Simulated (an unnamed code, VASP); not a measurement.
## FeO (Wuestite): VASP beside the unnamed code

One calculation is typed for both programs; each brings its own data sets and cutoff. How far apart do they land?

Program: the unnamed code. Level of theory: plane waves, with VASP 6.6.1 beside it; band structure at PBE, band structure at r2SCAN and band structure at LDA, DFT+U. Results are calculated unless marked as measured.

The database entry behind the starting cell differs from later determinations by our own check (inexact against later determinations), so it need not match the best structure at ambient conditions.

In doubt: warnings of the run leave room for a lower electronic state, so energies may not be the lowest and differences between runs may mislead.

### Step 1. The structure

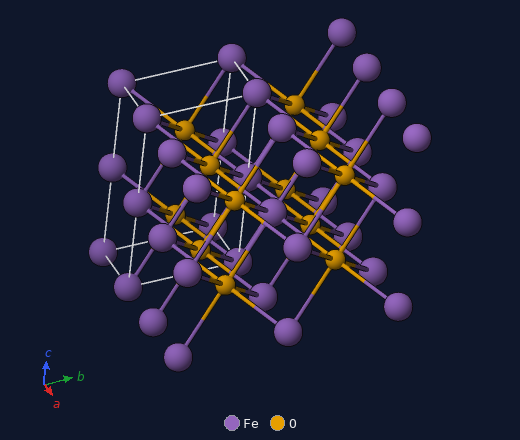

The starting structure, seen slightly off an axis (iron purple, oxygen orange). 3×2×1 cells are drawn. Bonds to atoms that aren't drawn are left out. Some periodic images of atoms are drawn too.

Coordinates:

```cif
data_structure
_symmetry_space_group_name_H-M 'Fm-3m'
_symmetry_Int_Tables_number 225
_cell_length_a 4.3108
_cell_length_b 4.3108
_cell_length_c 4.3108
_cell_angle_alpha 90.000
_cell_angle_beta 90.000
_cell_angle_gamma 90.000
_cell_volume 80.11
loop_
_atom_site_label
_atom_site_type_symbol
_atom_site_symmetry_multiplicity
_atom_site_Wyckoff_symbol
_atom_site_fract_x
_atom_site_fract_y
_atom_site_fract_z
_atom_site_occupancy
Fe1 Fe 4 a 0.00000 0.00000 0.00000 1
O1 O 4 b 0.00000 0.00000 0.50000 1
```

### Step 2. VASP: band structure, PBE

Levels along a path test the potential and the projectors away from the mesh points.

Lines of VASP's logs that name or quote its potential files are left out.

File INCAR:

```
SYSTEM = FeO
PREC = Accurate
ENCUT = 460
EDIFF = 1E-06
NELM = 100
ISMEAR = 0
SIGMA = 0.03
LREAL = .FALSE.
ALGO = Normal
GGA = PE
NBANDS = 30
ISPIN = 2
MAGMOM = 3 -3 0 0
LMAXMIX = 4
LORBIT = 11
LWAVE = .FALSE.
LCHARG = .FALSE.
KPAR = 4
```

File POSCAR:

```
FeO
1.0
    0.0000000000      2.1554000000      2.1554000000
    2.1554000000      0.0000000000      2.1554000000
    4.3108000000      4.3108000000      0.0000000000
Fe O
2 2
Direct
    0.0000000000      0.0000000000      0.0000000000
    0.0000000000      0.0000000000      0.5000000000
    0.5000000000      0.5000000000      0.2500000000
    0.5000000000      0.5000000000      0.7500000000
```

File KPOINTS:

```
Automatic mesh
0
Gamma
8 8 8
0 0 0
```

File KPOINTS_OPT:

```
Line mode
10
Line-mode
Reciprocal
  0.00000000   0.00000000   0.00000000 GAMMA
  0.00000000   0.50000000   0.50000000 L

  0.00000000   0.50000000   0.50000000 L
 -0.37500000   0.31250000   0.12500000 B1

 -0.31250000   0.31250000   0.50000000 B
  0.00000000   0.00000000   0.50000000 Z

  0.00000000   0.00000000   0.50000000 Z
  0.00000000   0.00000000   0.00000000 GAMMA

  0.00000000   0.00000000   0.00000000 GAMMA
 -0.34375000   0.34375000   0.00000000 X

 -0.34375000   0.31250000   0.31250000 Q
 -0.50000000   0.00000000   0.00000000 F

 -0.50000000   0.00000000   0.00000000 F
 -0.46875000   0.00000000   0.18750000 P1

 -0.46875000   0.00000000   0.18750000 P1
  0.00000000   0.00000000   0.50000000 Z

  0.00000000   0.50000000   0.50000000 L
  0.00000000   0.46875000   0.81250000 P
```

Potentials, in the order of the species: Fe and O (PBE family, release 64).

On the command line:

```bash
$ mpirun -np 4 vasp_std
```

Numbers of over 12 decimals in the logs are rounded to 6 here.

Log:

```text
[banner, memory and clock lines left out]
running    4 mpi-ranks, on    1 nodes
 distrk:  each k-point on    1 cores,    4 groups
 distr:  one band on    1 cores,    1 groups

 POSCAR found type information on POSCAR FeO
 POSCAR found :  2 types and       4 ions
 LDA part: xc-table for (Slater+PW92), standard interpolation
 POSCAR, INCAR and KPOINTS ok, starting setup
 FFT: planning ... GRIDC
 FFT: planning ... GRID_SOFT
 FFT: planning ... GRID
 WAVECAR not read
 entering main loop
       N       E                     dE             d eps       ncg     rms          rms(c)
DAV:   1     0.214255618078E+03    0.21426E+03   -0.11824E+04  8256   0.103E+03
DAV:   2    -0.135616134586E+02   -0.22782E+03   -0.20306E+03  8050   0.266E+02
DAV:   3    -0.342427298907E+02   -0.20681E+02   -0.19317E+02  8944   0.893E+01
DAV:   4    -0.346173417808E+02   -0.37461E+00   -0.37351E+00  8712   0.127E+01
DAV:   5    -0.346219426356E+02   -0.46009E-02   -0.46007E-02  8982   0.140E+00    0.235E+01
DAV:   6    -0.313686749899E+02    0.32533E+01   -0.24609E+01 10676   0.671E+01    0.278E+01
DAV:   7    -0.297927639516E+02    0.15759E+01   -0.71246E+00 10450   0.448E+01    0.126E+01
DAV:   8    -0.298338653313E+02   -0.41101E-01   -0.74517E-01  8718   0.478E+00    0.752E+00
DAV:   9    -0.298161693804E+02    0.17696E-01   -0.24490E-01 12268   0.510E+00    0.166E+00
DAV:  10    -0.298088917672E+02    0.72776E-02   -0.40450E-02 10416   0.414E+00    0.430E-01
DAV:  11    -0.298098376523E+02   -0.94589E-03   -0.76420E-03 10968   0.800E-01    0.208E-01
DAV:  12    -0.298100549903E+02   -0.21734E-03   -0.37401E-04 11010   0.193E-01    0.109E-01
DAV:  13    -0.298101165349E+02   -0.61545E-04   -0.21660E-04 10010   0.842E-02    0.685E-02
DAV:  14    -0.298101572225E+02   -0.40688E-04   -0.23242E-04 10698   0.874E-02    0.274E-02
DAV:  15    -0.298101708594E+02   -0.13637E-04   -0.57740E-05 10774   0.580E-02    0.187E-02
DAV:  16    -0.298101717514E+02   -0.89193E-06   -0.99736E-06 10240   0.310E-02
   1 F= -.29810172E+02 E0= -.29808965E+02  d E =-.241278E-02  mag=    -0.0000
 Start KPOINTS_OPT (optional k-point list driver)
k-point batch [1-65\90]
       N       E                     dE             ncg
DAV:   1     0.149768187922E+05   -0.33509E+05     8288
DAV:   2     0.115431864587E+04   -0.13823E+05     8056
DAV:   3    -0.907442351078E+02   -0.12451E+04     9030
DAV:   4    -0.112774010012E+03   -0.22030E+02     8716
DAV:   5    -0.112997659800E+03   -0.22365E+00     8988
DAV:   6    -0.113001952856E+03   -0.42931E-02     8772
DAV:   7    -0.113002060527E+03   -0.10767E-03     9040
DAV:   8    -0.113002063148E+03   -0.26210E-05     6196
DAV:   9    -0.113002063507E+03   -0.35901E-06     5632
k-point batch [66-90\90]
       N       E                     dE             ncg
DAV:   1     0.328917855761E+05   -0.16798E+05     3192
DAV:   2     0.275564715553E+05   -0.53353E+04     3102
DAV:   3     0.270931773982E+05   -0.46329E+03     3422
DAV:   4     0.270851468510E+05   -0.80305E+01     3372
DAV:   5     0.270850634606E+05   -0.83390E-01     3372
DAV:   6     0.270850618177E+05   -0.16429E-02     3350
DAV:   7     0.270850617758E+05   -0.41868E-04     3390
DAV:   8     0.270850617748E+05   -0.10319E-05     2406
DAV:   9     0.270850617746E+05   -0.13785E-06     2228
```

Parts of OUTCAR (step 2):

```text
ion  position               nearest neighbor table
   1  0.000  0.000  0.000-   4 2.16   3 2.16   4 2.16   3 2.16   4 2.16   3 2.16   2 3.05   2 3.05
                             2 3.05   2 3.05   2 3.05   2 3.05
   2  0.000  0.000  0.500-   3 2.16   3 2.16   4 2.16   3 2.16   4 2.16   4 2.16   1 3.05   1 3.05
                             1 3.05   1 3.05   1 3.05   1 3.05
   3  0.500  0.500  0.250-   1 2.16   1 2.16   2 2.16   1 2.16   2 2.16   2 2.16
   4  0.500  0.500  0.750-   2 2.16   1 2.16   2 2.16   1 2.16   2 2.16   1 2.16

  LATTYP: Found a trigonal (rhomboedric) cell.
 ALAT       =     5.2796301916
 COS(alpha) =     0.8333333333

 Subroutine GETGRP returns: Found 12 space group operations
 (whereof 12 operations were pure point group operations)

The static configuration has the point symmetry D_3d.

 Found     65 irreducible k-points:

   k-points           NKPTS =     65   k-points in BZ     NKDIM =     65   number of bands    NBANDS=     30

   dimension x,y,z NGX =    24 NGY =   24 NGZ =   48
   dimension x,y,z NGXF=    48 NGYF=   48 NGZF=   96

   ENCUT  =  460.0 eV  33.81 Ry    5.81 a.u.   5.33  5.33 10.66*2*pi/ulx,y,z

   NELECT =      28.0000    total number of electrons

 k-points in reciprocal lattice and weights: Automatic mesh
   0.00000000  0.00000000  0.00000000       0.002
   0.12500000  0.00000000  0.00000000       0.012
   0.25000000  0.00000000  0.00000000       0.012
   0.37500000  0.00000000  0.00000000       0.012
   0.50000000  0.00000000  0.00000000       0.006
   0.12500000  0.12500000  0.00000000       0.012
   0.25000000  0.12500000  0.00000000       0.023
   0.37500000  0.12500000  0.00000000       0.023
   0.50000000  0.12500000  0.00000000       0.023
[...]
0.00000000  0.00000000  0.50000000       0.002
   0.50000000  0.00000000  0.50000000       0.006

 average (electrostatic) potential at core
       1 -43.9707       2 -43.9707       3 -70.5117       4 -70.5117

 E-fermi :   6.2428

 spin component 1
 k-point     1 :       0.0000    0.0000    0.0000
  band No.  band energies     occupation
    ...
     11       2.9952      1.00000
     12       4.0854      1.00000
     13       4.0854      1.00000
     14       6.0927      1.00000
     15       6.0927      1.00000
     16       6.4961      0.00000
     17       6.6777      0.00000
     18       8.1602      0.00000
     19       8.1602      0.00000
     20      10.5272      0.00000
    ...

 k-point     2 :       0.1250    0.0000    0.0000
  band No.  band energies     occupation
    ...
     11       3.2584      1.00000
     12       4.4688      1.00000
     13       4.4861      1.00000
     14       5.9805      1.00000
     15       6.2188      0.87153
     16       6.5239      0.00000
     17       7.6494      0.00000
     18       7.8969      0.00000
     19       7.9838      0.00000
     20      11.4662      0.00000
    ...

 k-point     3 :       0.2500    0.0000    0.0000
  band No.  band energies     occupation
    ...
     10       3.4354      1.00000
     11       3.4359      1.00000
     12       4.8002      1.00000
     13       4.8402      1.00000
     14       5.7753      1.00000
     15       6.5045      0.00000
     16       6.6801      0.00000
     17       7.8220      0.00000
     18       7.8311      0.00000
     19       9.3055      0.00000
    ...

 k-point     4 :       0.3750    0.0000    0.0000
  band No.  band energies     occupation
    ...
     10       3.5444      1.00000
     11       3.5692      1.00000
     12       4.6309      1.00000
     13       4.7903      1.00000
     14       5.7678      1.00000
     15       6.7261      0.00000
     16       6.9070      0.00000
     17       8.0706      0.00000
     18       8.1595      0.00000
     19      10.3575      0.00000
    ...

 k-point     5 :       0.5000    0.0000    0.0000
  band No.  band energies     occupation
    ...
     10       3.5329      1.00000
     11       3.6149      1.00000
     12       4.4769      1.00000
     13       4.7058      1.00000
     14       5.8374      1.00000
     15       6.8173      0.00000
     16       7.0421      0.00000
     17       8.2577      0.00000
     18       8.3554      0.00000
     19      10.5297      0.00000
    ...

 k-point     6 :       0.1250    0.1250    0.0000
  band No.  band energies     occupation
    ...
     11       3.4116      1.00000
     12       4.1420      1.00000
     13       4.3912      1.00000
     14       6.0671      1.00000
     15       6.1720      0.99958
     16       6.4899      0.00000
     17       7.3881      0.00000
     18       8.1613      0.00000
     19       8.3440      0.00000
     20      11.3435      0.00000
    ...

  Total       -0.5964171     -0.5964171     -0.5964171      0.7361267     -0.7361267     -0.7361267
  in kB      -23.8570658    -23.8570658    -23.8570658     29.4455415    -29.4455415    -29.4455415
  external PRESSURE =     -23.8570658 kB  Pullay stress =       0.0000000 kB

  energy-cutoff  :      460.00
  volume of cell :       40.05
      direct lattice vectors                 reciprocal lattice vectors
     0.000000000  2.155400000  2.155400000    -0.231975503  0.231975503  0.231975503
     2.155400000  0.000000000  2.155400000     0.231975503 -0.231975503  0.231975503
     4.310800000  4.310800000  0.000000000     0.115987752  0.115987752 -0.115987752

 POSITION                                       TOTAL-FORCE (eV/Angst)
 -----------------------------------------------------------------------------------
      0.00000      0.00000      0.00000         0.000000      0.000000     -0.000000
      2.15540      2.15540      0.00000         0.000000      0.000000     -0.000000
      2.15540      2.15540      2.15540        -0.000000     -0.000000      0.000000
      4.31080      4.31080      2.15540         0.000000      0.000000     -0.000000
 -----------------------------------------------------------------------------------
    total drift:                               -0.000000     -0.000000     -0.000000

  FREE ENERGIE OF THE ION-ELECTRON SYSTEM (eV)
  ---------------------------------------------------
  free  energy   TOTEN  =       -29.8101717514 eV

  energy  without entropy=      -29.8077589714  energy(sigma->0) =      -29.80896536

 total charge
# of ion       s       p       d       tot
------------------------------------------
    1        0.283   0.352   6.125   6.761
    2        0.283   0.352   6.125   6.761
    3        1.569   3.423   0.000   4.992
    4        1.569   3.423   0.000   4.992
--------------------------------------------------
tot          3.705   7.550  12.250  23.505

 magnetization (x)
# of ion       s       p       d       tot
------------------------------------------
    1        0.003   0.003   3.424   3.430
    2       -0.003  -0.003  -3.424  -3.430
    3        0.000   0.000   0.000   0.000
    4        0.000   0.000   0.000   0.000
--------------------------------------------------
tot          0.000   0.000   0.000   0.000

[... 1 further part left out ...]
```

The run ends at a pressure of -2.39 GPa.

(Part 1 of 3 ends here.)

[Lines on the potential files, build, host, timing and source positions are cut from VASP's logs without a mark.]

[Logs are printed without paths, hosts, clocks, repeated set-up lines and the standing remarks that a program may print on its own settings, such as how far it seeks lower states.]

[Hosts, paths, dates, database ids (printed as entryN), source tags and the programs' standing remarks are cut or masked in the printed files.]
